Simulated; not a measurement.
# C₂₁O: single-point calculation

System: C₂₁O (slab, 22 atoms in the cell).
Method: DFT PBE+D3(BJ), scalar-relativistic, plane waves, PAW, PAW set soft_1, no spin polarisation.

The structure derives from an entry of the Crystallography Open Database. Figures and captions count atoms from 1; the log counts them from 0 in places.

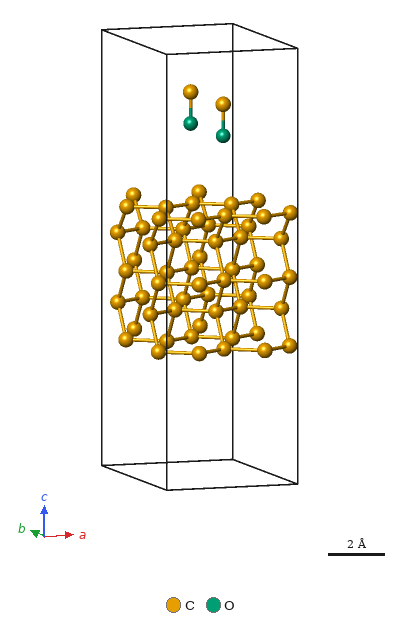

Fig. 1: The structure (ball-and-stick view of the 1 × 2 repeat of the cell, with the vacuum cut short, seen slightly off an axis). An atom can appear more than once, as a periodic image.

### Input
```yaml
crystal:
  lattice:
    - [5.0304222913, 0.0, 0.0]
    - [0.0, 3.5570457144, 0.0]
    - [0.0, 0.0, 23.4251415636]
  atoms:
    - { symbol: C, position: [0.25, 0.0, 0.1707567055] }
    - { symbol: C, position: [0.75, 0.0, 0.1707567055] }
    - { symbol: C, position: [0.0, 0.25, 0.1707567055] }
    - { symbol: C, position: [0.5, 0.25, 0.1707567055] }
    - { symbol: C, position: [0.0, 0.5, 0.2244428517] }
    - { symbol: C, position: [0.5, 0.5, 0.2244428517] }
    - { symbol: C, position: [0.25, 0.75, 0.2244428517] }
    - { symbol: C, position: [0.75, 0.75, 0.2244428517] }
    - { symbol: C, position: [0.25, 0.0023818349, 0.2779881475] }
    - { symbol: C, position: [0.75, 0.0023818349, 0.2779881475] }
    - { symbol: C, position: [0.0, 0.2476181651, 0.2779881475] }
    - { symbol: C, position: [0.5, 0.2476181651, 0.2779881475] }
    - { symbol: C, position: [0.0, 0.5094747643, 0.3331640773] }
    - { symbol: C, position: [0.5, 0.5094747643, 0.3331640773] }
    - { symbol: C, position: [0.25, 0.7405252357, 0.3331640773] }
    - { symbol: C, position: [0.75, 0.7405252357, 0.3331640773] }
    - { symbol: C, position: [0.25, 0.0286707462, 0.3788724836] }
    - { symbol: C, position: [0.75, 0.0286707462, 0.3788724836] }
    - { symbol: C, position: [0.0, 0.2213292538, 0.3788724836] }
    - { symbol: C, position: [0.5, 0.2213292538, 0.3788724836] }
    - { symbol: O, position: [0.5, 0.2786707462, 0.5026710951] }
    - { symbol: C, position: [0.5, 0.2786707462, 0.551763648] }
basis:
  ecutwfc: 420
kpoints:
  mp_grid: { grid: [5, 8, 1] }
hamiltonian:
  xc: pbe
  pseudopotentials: { kind: paw, paw: { folder: soft_1 } }
  dispersion: d3bj
scf:
  occupations: { method: gaussian, width: 0.05 }
output:
  forces: true
  eigenvalues: true
  write_density: true
  write_potential: true
  elf: true
  volumetric_format: npy
efield:
  axis: 3
  dipole_correction: true
  ramp_width: 0.04
```

Machine: 2 threads of Arm Neoverse N1, 98 GiB of memory available, shared host.

Launch command:
```bash
dft run input.yaml --threads 2 --pin off --max-ram 6144MiB --backend cpu --events-out ev --progress --plain --runs-dir out
```

### Output
```
Engine: dft, aarch64-unknown-linux-gnu
Pseudopotentials: kind: paw
Pseudopotential: C, paw, valence charge 4, recommended cutoff 420 eV (normal), [file]
Pseudopotential: O, paw, valence charge 6, recommended cutoff 420 eV (normal), [file]
Functional definition: PBE
  parameter kappa = 0.804
  parameter beta = 0.06672455060314922
  exchange = pbe_x(kappa = kappa, mu = beta*pi^2/3)
  correlation = pbe_c(beta = beta)
Crystal: 22 atoms, lattice volume = 419.156 Å³
Basis set: ecut = 420 eV, 8189 PW (Γ), exchange–correlation on 72×48×320 points (8 copies of the dense FFT grid, shifted against one another)
Bands: 67, of which v1, the nominal top of the filled ones, is band 45 counted from 1 (44 counted from 0)
Symmetry: 2 space group operations
Space group: Pm (ITA 6), of the structure as read, at distance tolerance 7.5e-5 Å
k-points: 15 of 40 (time reversal used)
Non-local potential: C, projectors of the file, l = 0: 2, l = 1: 2, l = 2: 1
Non-local potential: O, projectors of the file, l = 0: 2, l = 1: 2, l = 2: 1
PAW form: soft (Blöchl's): semilocal exchange-correlation on the pseudo side does not see the compensation charge
PAW one-centre angular grid: C, 110 points (default); XC on 64 Gauss nodes
PAW one-centre angular grid: O, 110 points (default); XC on 64 Gauss nodes
Initial wavefunctions: pseudopotential atomic-orbital guess
Functional: x = pbe(κ = 0.804, μ = 0.2195149727645171), c = pbe(β = 0.06672455060314922)
SCF iter   1: F=—  HF=-5829.547713 eV  |F-HF|=—  |Δ(HF+E_count)|=         —  Δρ=7.78e-2  dr2=2.11e1  ethr=3.10e-3  p=0.000 e·Å  D=3.16e-7 V/Å  ΔV_dip=-0.00 eV  dr2_dipole=1.84e-1  V_vac-E_F(+/−)=8.38/8.38 eV  ⟨swp⟩=7.7  Hψ=6140  notcnv=0  defer=102
efield: sawtooth ramp at fractional position 0.8413 (placed from the atoms, in the widest stretch of the axis that holds none; the zero of the levels goes with the place), width 0.0400; the density the first Hamiltonian is built on has a dipole p = 0.000 e·Å; the dipole correction subtracts the counter field D = 3.16e-7 V/Å, which shifts the + side's vacuum level by -0.00 eV against the − side's; the planar-averaged density in the ramp window peaks in size at 5.2e-7 e/Å³
preconditioner: auto → LDOS  [insulator: Δε(μ)=0.058 eV  Ē_g=15.584 eV  σ=0.050 eV  W_gap=0.59  n_scr=58 (ndim 8)  ℏωp=17.2 eV  f_vac=0.558  D(μ)=3.72/eV (n_scr^D=10)  ε∞_Penn≈2.2  β→1.0]
SCF iter   2: F=—  HF=-5826.491127 eV  |F-HF|=—  |Δ(HF+E_count)|=    3.06e0  Δρ=6.47e-2  dr2=2.94e1  ethr=3.10e-3  p=0.439 e·Å  D=1.90e-1 V/Å  ΔV_dip=-4.44 eV  dr2_dipole=6.82e-1  V_vac-E_F(+/−)=1.84/6.28 eV  ⟨swp⟩=7.7  Hψ=3018  notcnv=0  defer=237
SCF iter   3: F=—  HF=-5824.242890 eV  |F-HF|=—  |Δ(HF+E_count)|=    2.25e0  Δρ=4.27e-2  dr2=7.95e0  ethr=3.10e-3  p=-0.057 e·Å  D=-2.45e-2 V/Å  ΔV_dip=0.57 eV  dr2_dipole=2.48e-2  V_vac-E_F(+/−)=7.24/6.67 eV  ⟨swp⟩=5.1  Hψ=3461  notcnv=0  defer=242
SCF iter   4: F=—  HF=-5822.503839 eV  |F-HF|=—  |Δ(HF+E_count)|=    1.74e0  Δρ=4.54e-3  dr2=3.05e-1  ethr=3.10e-3  p=0.061 e·Å  D=2.63e-2 V/Å  ΔV_dip=-0.62 eV  dr2_dipole=5.07e-2  V_vac-E_F(+/−)=5.90/6.52 eV  ⟨swp⟩=4.1  Hψ=2111  notcnv=0  defer=234
SCF iter   5: F=—  HF=-5822.484522 eV  |F-HF|=—  |Δ(HF+E_count)|=   1.93e-2  Δρ=1.99e-3  dr2=5.41e-2  ethr=3.39e-4  p=0.059 e·Å  D=2.54e-2 V/Å  ΔV_dip=-0.60 eV  dr2_dipole=8.21e-3  V_vac-E_F(+/−)=5.75/6.34 eV  ⟨swp⟩=2.0  Hψ=1429  notcnv=0  defer=240
SCF iter   6: F=—  HF=-5822.482770 eV  |F-HF|=—  |Δ(HF+E_count)|=   1.75e-3  Δρ=5.70e-4  dr2=2.20e-3  ethr=6.01e-5  p=0.059 e·Å  D=2.53e-2 V/Å  ΔV_dip=-0.59 eV  dr2_dipole=1.67e-4  V_vac-E_F(+/−)=5.53/6.13 eV  ⟨swp⟩=2.0  Hψ=1176  notcnv=0  defer=240
SCF iter   7: F=—  HF=-5822.482517 eV  |F-HF|=—  |Δ(HF+E_count)|=   2.53e-4  Δρ=2.54e-4  dr2=7.64e-4  ethr=2.45e-6  p=0.047 e·Å  D=2.02e-2 V/Å  ΔV_dip=-0.47 eV  dr2_dipole=5.30e-5  V_vac-E_F(+/−)=5.60/6.07 eV  ⟨swp⟩=2.1  Hψ=1803  notcnv=0  defer=240
SCF iter   8: F=—  HF=-5822.482479 eV  |F-HF|=—  |Δ(HF+E_count)|=   3.84e-5  Δρ=1.25e-4  dr2=1.73e-4  ethr=8.49e-7  p=0.044 e·Å  D=1.91e-2 V/Å  ΔV_dip=-0.45 eV  dr2_dipole=6.96e-6  V_vac-E_F(+/−)=5.60/6.04 eV  ⟨swp⟩=2.0  Hψ=1173  notcnv=0  defer=240
SCF iter   9: F=—  HF=-5822.482467 eV  |F-HF|=—  |Δ(HF+E_count)|=   1.17e-5  Δρ=3.97e-5  dr2=1.98e-5  ethr=1.92e-7  p=0.043 e·Å  D=1.84e-2 V/Å  ΔV_dip=-0.43 eV  dr2_dipole=2.02e-6  V_vac-E_F(+/−)=5.60/6.03 eV  ⟨swp⟩=2.4  Hψ=1195  notcnv=0  defer=240
SCF iter  10: F=—  HF=-5822.482639 eV  |F-HF|=—  |Δ(HF+E_count)|=   1.72e-4  Δρ=1.14e-5  dr2=6.37e-7  ethr=2.20e-8  p=0.042 e·Å  D=1.82e-2 V/Å  ΔV_dip=-0.43 eV  dr2_dipole=5.74e-8  V_vac-E_F(+/−)=5.61/6.03 eV  ⟨swp⟩=2.2  Hψ=1441  notcnv=0  defer=240
SCF iter  11: F=-5822.482639 eV  HF=-5822.482639 eV  |F-HF|=5.48e-8  |Δ(HF+E_count)|=   4.72e-7  Δρ=3.49e-6  dr2=6.97e-8  ethr=1.11e-10  p=0.042 e·Å  D=1.82e-2 V/Å  ΔV_dip=-0.43 eV  dr2_dipole=3.00e-9  V_vac-E_F(+/−)=5.61/6.03 eV  ⟨swp⟩=40.7  Hψ=14546  notcnv=0
SCF 1 converged in 11 iterations: F = -5822.482639 eV  dr2 = 6.97e-8
  greatest PAW one-centre occupation: 0.893 electrons in one spin orbital (limit 2), on the O atom at site 20 (counted from 0), in its partial waves of l = 0
```

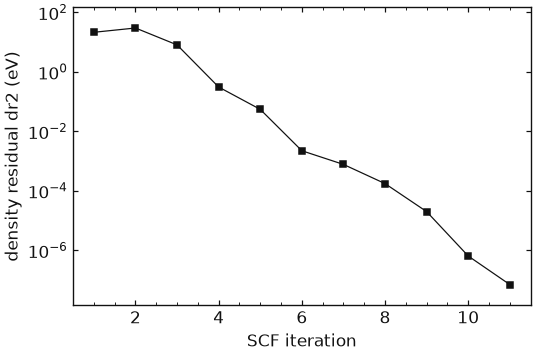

Fig. 2: Convergence of the self-consistent field: density residual dr2 against the SCF iteration. The residual falls almost steadily, with no more than small rises.

```
WARN: The output density's exchange-correlation potential varies sharply where the density is thin. Do not read a vacuum level from v_tot or v_xc, or from such a field of the output density. On a cell that repeats whose density bears no net charge and no dipole along the vacuum's axis use v_es (v_loc + v_h of the components); under efield.dipole_correction with no amplitude use v_es + v_field, which holds any external_charges[].barrier, or the levels of the report's work_function block, which leave it out; under a non-zero efield.amplitude the vacuum is tilted and has no level; on a cell that repeats and bears such a dipole with no correction it is tilted too, and efield.dipole_correction with no amplitude gives each side of its ramp a level where efield: is served; in a cell that repeats whose density bears a net charge (total_charge, or a fill off its count) it is curved and has none; of a slab under crystal.periodic whose density bears no net charge use v_es, which has a level on each side, short of where the two are joined; of another it falls or rises all the way out and has none; of a slab beside external_charges read slab_vacuum_level instead, which it has where they leave it neutral. The grid or the basis barely resolves most such structure, and the values can differ between equally converged runs; as a rule a tighter scf.convergence.dr2_threshold does not remove it. Where the density itself ripples (under the LDA too) a higher basis.ecutwfc lessens it. The files hold the spikes' plane waves up to the density's cutoff. Files: v_tot_of_output_density and the like, and their columns of v_z.tsv (output.write_potential); v_xc_of_output_density and the like, and their columns of v_comp_z.tsv (output.write_potential_components). Measured: with its Gaussian average of σ = 0.25 Å subtracted twice, the exchange-correlation potential is over 0.1 eV at 1151 of the grid points where the equally averaged density (valence and model cores) is under 1e-3 e/Å³, and 1.80 eV at the most among them, at an averaged density of 4.4e-4 e/Å³. The input density's (outcome.potential() and, of a run that writes arrays, v_tot and v_xc) is over 0.1 eV, so measured, at 1234 points of its own thin density, 1.79 eV at the most. See output.write_potential in the manual, Limitations
SCF converged after 11 iterations
Free energy (F): -5822.482639 eV
Harris-Foulkes:  -5822.482639 eV  (|F-HF|=5.48e-8)
Internal energy: -5822.477656 eV  (E = F + TS)
E sigma→0 (E₀):  -5822.480148 eV
Entropy (-TS):   -0.004983 eV (-0.227 meV/atom)
Fermi energy:    0.018749 eV
Dipole field:    D = 0.018286 V/Å  (p = 0.042357 e·Å, saw-weighted, corrected)
Work function:   Φ+ = 5.6047 eV   Φ− = 6.0330 eV
Levels:          The Fermi level and band energies are counted from a zero that moves with the ramp; work functions are not
--- Per-component energies (eV) ---
  E_band       = -802.978702
  E_kinetic    = 2014.260467
  E_local      = -69947.128451  (includes V_loc(G=0)·N_el)
  E_nonlocal   = 542.759794
  E_hartree    = 34045.776971
  E_xc         = -1055.735498
  E_vxc        = -1304.200235  (∫ρ·V_xc dr)
  E_paw        = -2259.929201  (= ΣΔE_a)
  E_vpaw       = -202.434588  (= ΣTr[D̂ρ^β])
  E_aug_tail   = 0.001171  (compensation charges beyond the density's cutoff)
  E_efield     = 0.000387  (sawtooth field / dipole correction)
  E_vefield    = 2.196768  (∫n·V_field dr)
  E_ewald      = 30840.646199
  E_disp       = -3.129497  (pairwise vdW)
  E_smearing   = -0.004983  (= −TS)
  E_closure    = 0.000000  (closes the sum)
  Σ components = -5822.482639   (vs F -5822.482639, Δ=0.00e0)
--- Forces (eV/Å), atoms counted from 1 ---
  atom   1  C     -0.00335163     4.27292080     0.96718131
  atom   2  C      0.00335163     4.27292080     0.96718131
  atom   3  C      0.00000000    -4.27598754     0.97142813
  atom   4  C      0.00000000    -4.26658112     0.96120236
  atom   5  C      0.00000000     1.05816706    -0.97979362
  atom   6  C      0.00000000     1.06419344    -0.96005165
  atom   7  C     -0.00120624    -1.05895316    -0.97094182
  atom   8  C      0.00120624    -1.05895316    -0.97094182
  atom   9  C      0.00030128    -0.00384112    -0.00650289
  atom  10  C     -0.00030128    -0.00384112    -0.00650289
  atom  11  C      0.00000000    -0.00185139     0.01522482
  atom  12  C      0.00000000    -0.01352769    -0.01546290
  atom  13  C      0.00000000     0.01925987    -0.00615560
  atom  14  C      0.00000000    -0.00143322     0.03058997
  atom  15  C      0.01582201     0.01016377    -0.00912567
  atom  16  C     -0.01582201     0.01016377    -0.00912567
  atom  17  C     -0.00850261    -0.01386077     0.01127522
  atom  18  C      0.00850261    -0.01386077     0.01127522
  atom  19  C      0.00000000     0.00074339     0.03591816
  atom  20  C      0.00000000    -0.04175234    -0.24437375
  atom  21  O      0.00000000     0.05107509     1.71785999
  atom  22  C      0.00000000    -0.00515423    -1.51020195
  max |Σ_I F_I| component: 4.37e-5 eV/Å
--- Band table (eV; the first three rows and the last of 15) ---
  k-point 0: bands = ["-23.8956", "-21.5044", "-19.6291", "-17.0574", "-17.0556", "-16.5907", "-15.2871", "-15.2855", "-13.7962", "-13.0723", "-12.7226", "-12.3933", "-12.3911", "-10.9998", "-9.9417", "-9.9336", "-9.1241", "-9.1230", "-9.1054", "-8.7745", "-8.0340", "-7.9265", "-7.9256", "-7.7191", "-7.1499", "-7.1496", "-6.8138", "-6.5345", "-6.2569", "-6.0774", "-6.0757", "-6.0384", "-5.4001", "-5.0078", "-5.0051", "-4.9615", "-4.1143", "-3.8085", "-3.4640", "-2.0523", "-1.3240", "-0.7810", "-0.6943", "-0.6864", "-0.0247", "-0.0190", "0.1601", "1.5262", "2.9815", "3.3611", "3.6849", "4.7792", "4.9403", "5.3820", "5.3833", "5.4282", "5.4860", "6.1869", "6.2790", "6.2806", "6.3080", "6.5210", "6.6708", "7.4790", "7.4933", "8.1943", "8.2147"]
  k-point 1: bands = ["-23.8908", "-21.3613", "-19.4917", "-16.9329", "-16.9310", "-16.4874", "-15.1715", "-15.1698", "-14.8262", "-14.0530", "-12.3207", "-12.3184", "-11.4259", "-10.9974", "-10.5150", "-10.5121", "-9.8954", "-9.8935", "-9.2577", "-9.0444", "-7.8418", "-7.3689", "-7.3670", "-6.8819", "-6.8055", "-6.8054", "-6.6866", "-6.5226", "-6.3665", "-6.3192", "-6.2612", "-6.2602", "-5.2977", "-4.8743", "-4.8718", "-4.5009", "-4.0605", "-3.9090", "-3.4670", "-2.2501", "-1.1056", "-0.8635", "-0.6340", "-0.6270", "-0.1951", "0.0939", "0.1020", "1.4390", "2.9053", "3.0152", "3.4528", "4.7949", "5.1936", "5.6307", "5.6801", "5.8057", "5.8068", "6.1892", "6.1902", "6.3918", "6.6410", "6.7436", "6.9657", "7.3371", "7.7058", "8.3132", "8.5235"]
  k-point 2: bands = ["-23.8791", "-20.9336", "-19.0830", "-16.5741", "-16.5721", "-16.4945", "-16.2078", "-15.0732", "-14.8407", "-14.8389", "-12.1684", "-12.1659", "-11.8060", "-11.8052", "-11.4588", "-10.7599", "-10.7327", "-10.7321", "-9.1560", "-8.9863", "-7.3019", "-7.2988", "-7.2201", "-6.8861", "-6.8852", "-6.5438", "-6.4948", "-6.3286", "-6.3124", "-6.0346", "-5.5473", "-5.5458", "-5.0031", "-4.7614", "-4.7594", "-4.1098", "-3.8631", "-3.5361", "-3.3889", "-2.7839", "-1.7872", "-0.7993", "-0.4462", "-0.4411", "-0.1695", "0.3543", "0.3625", "0.9828", "2.0421", "2.9671", "3.0991", "4.9944", "5.7548", "6.1566", "6.2569", "6.2888", "6.2950", "6.6953", "6.9854", "7.1206", "7.1214", "7.3238", "7.5256", "7.7174", "8.2511", "8.6553", "8.6815"]
  k-point 14: bands = ["-23.8619", "-18.6852", "-18.3752", "-17.8204", "-17.5206", "-16.9000", "-16.7047", "-16.0645", "-15.8823", "-14.9081", "-14.1024", "-11.5613", "-10.8646", "-10.6277", "-10.3969", "-10.3645", "-9.9639", "-9.2328", "-8.9765", "-8.5091", "-8.2642", "-8.2545", "-7.9772", "-7.5598", "-7.0535", "-6.9612", "-6.7934", "-6.6995", "-6.4891", "-6.2877", "-6.0371", "-5.4633", "-4.6252", "-4.5056", "-4.1943", "-3.9572", "-3.8324", "-3.7011", "-3.6465", "-3.4481", "-3.4334", "-0.4880", "-0.4456", "-0.0580", "0.0041", "0.0643", "0.0968", "1.4302", "1.4869", "2.4332", "3.0570", "7.3035", "7.7546", "7.8037", "7.8273", "7.9540", "8.2164", "8.2414", "8.3784", "8.5770", "8.7716", "8.8382", "8.8458", "8.9136", "9.0890", "9.2117", "9.2495"]
```

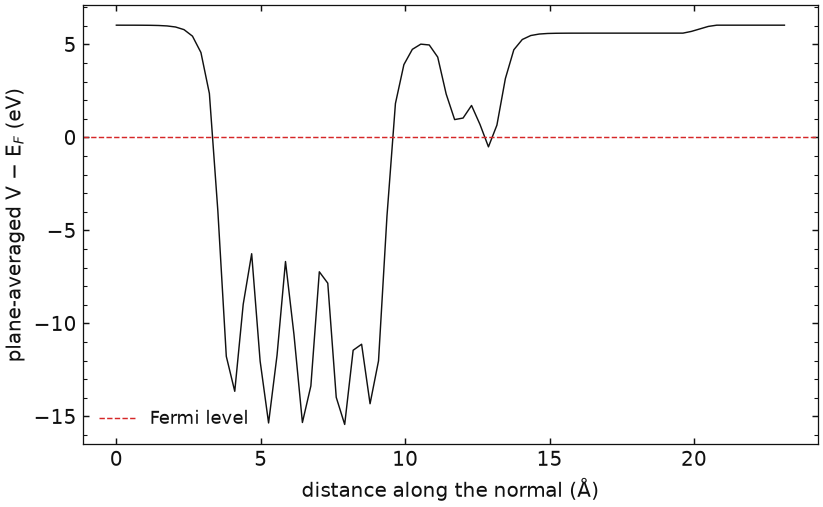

Fig. 3: Plane average of the electrostatic potential energy of an electron across the cell, from the Fermi level. The vacuum level lies 5.60 eV above the Fermi level on the upper side and 6.03 eV on the lower.

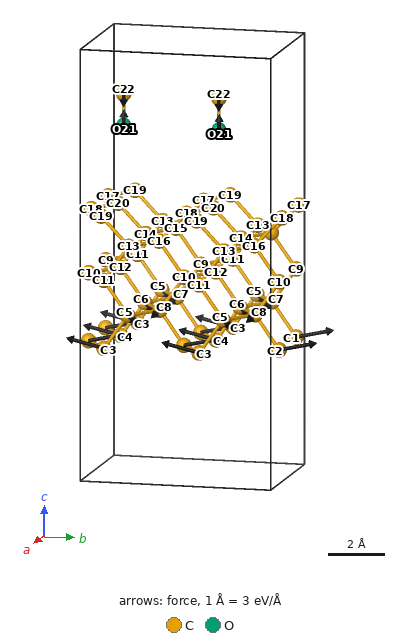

Fig. 4: Forces on the atoms as black arrows (ball-and-stick view of the 1 × 2 repeat of the cell, with the vacuum cut short, seen slightly off an axis; atoms are numbered from 1 in the order of the input); the smallest are left out. The largest act on C1, C2, C3 (4.38 eV/Å); C4 (4.37 eV/Å); O21 (1.72 eV/Å); C22 (1.51 eV/Å), among others. The geometry is not a stationary point of this energy.

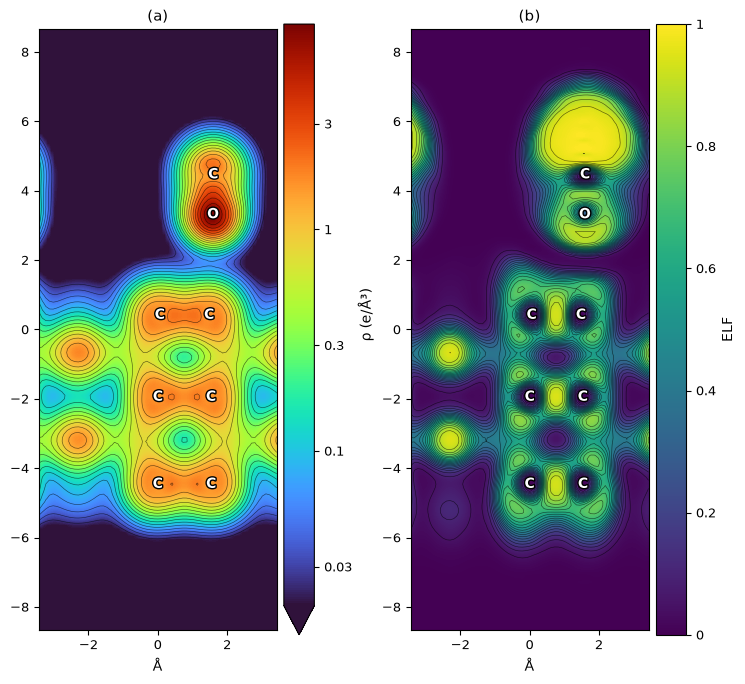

Fig. 5: (a) valence charge density (pseudo); (b) electron localisation function on the (11̄0) plane of the calculation cell, a cut from vacuum to vacuum. The section cuts through C and O sites. C–O (1.15 Å): ρ at the midpoint is about 4 e/Å³; the ELF peaks at about 0.85 between the atoms (inside overlapping PAW spheres, so only a guide) (a multiple bond by its length, whose ELF region spreads away from the axis). C–C (1.43 Å): ρ is about 2 e/Å³ halfway, a local maximum along the line; the ELF peaks at about 0.95 between the atoms (a shared electron pair). The density dies away to nearly zero in the vacuum. In a PAW calculation such maps are meaningful between the atoms, not at the nuclei.

### Summary

| quantity | value |
| --- | --- |
| outcome | converged |
| electrons treated | 90 |
| free energy | −5822.4826 eV |
| work function, top face | 5.60 eV |
| work function, bottom face | 6.03 eV |
| Fermi energy | 0.019 eV |
| gap on the k-point mesh | none (metallic) |
| work function (upper face) | 5.60 eV |
| largest force (length of the vector) | 4.385 eV/Å |
| wall time | 68 s (CPU time 2.2 min) |
| peak memory | 0.79 GiB |

### Notes

Warnings of the run: the exchange-correlation potential is rough where the density is thin.
